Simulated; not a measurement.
## Run report: CH5Al, single-point calculation

- system: CH5Al
- method: RHF-MP2, frozen core/def2-QZVPP

The geometry comes from this level: PBE0-D4/def2-TZVP.

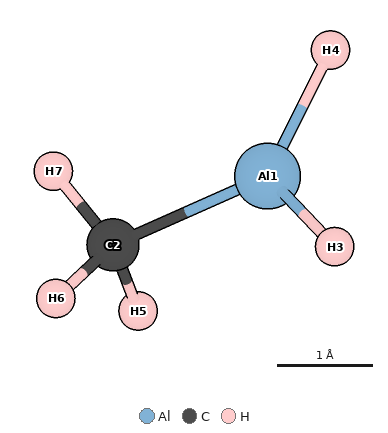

*The input geometry (ball-and-stick view, seen at a tilt; atoms are numbered from 1 in the order of the input). Sticks mark near contacts.*

Input:
```yaml
crystal:
  periodic: [false, false, false]
  atoms:
    - {symbol: Al, position_ang: [-1.165507, -0.192825, -0.256456]}
    - {symbol: C, position_ang: [0.059928, -1.053837, 0.992725]}
    - {symbol: H, position_ang: [-1.322709, -0.737894, -1.742222]}
    - {symbol: H, position_ang: [-2.048214, 1.048714, 0.200400]}
    - {symbol: H, position_ang: [-0.465556, -1.854334, 1.528419]}
    - {symbol: H, position_ang: [0.911523, -1.519582, 0.490010]}
    - {symbol: H, position_ang: [0.437773, -0.363945, 1.751731]}
basis:
  gaussian: {orbitals: "def2-QZVPP.json"}
correlation: {method: mp2}
```

Hardware: 4 threads of Arm Neoverse V1, 23 GiB of memory available, shared host.

Command:
```bash
dft run in.yaml --threads 4 --pin off --events-out ev --progress --plain --max-ram 9574MiB
```

Output:
```
Functional definition: HF
  name "HF"
  cite "Fock, Z. Phys. 61, 126 (1930) doi:10.1007/BF01340294"
  parent pbe
  exchange = exact_x
  correlation = 0
1604 factors; integrals over basis functions are off by at most 6.6e-4 eV
mean field evaluation 1: about -7690.8114 eV, gradient 2.9e1 eV
mean field evaluation 2: about -7690.8124 eV, gradient 2.9e1 eV
mean field evaluation 4: about -7693.0238 eV, gradient 2.2e0 eV
mean field evaluation 8: about -7693.0478 eV, gradient 3.6e-4 eV
mean field -7693.04781007 eV, -282.7142924849 hartree, gradient 2.6e-6 eV, S^2 0.000000; 0 other end points of the search recorded, 0 dependent functions left out
6 core orbitals not correlated: weight in the atoms' cores, before any rotation towards them, 1.000 or more for the frozen orbitals, at most 0.000 for the correlated occupied ones
reference -7693.04781007 eV, -282.7142924849 hartree; 6, 6 occupied and 265, 265 virtual orbitals, 1604 factors
second order -7.82235450 eV of doubles, -0.00000000 eV of singles
Total energy: -7700.87016457 eV, -283.0017587106 hartree
```

Summary:

```tsv
quantity	value
outcome	converged
total energy	−7700.8702 eV
mean-field energy	−7693.0478 eV
SCF solution under orbital rotations	stable
wall time	2.8 s (CPU time 10 s)
peak memory	0.75 GiB
```
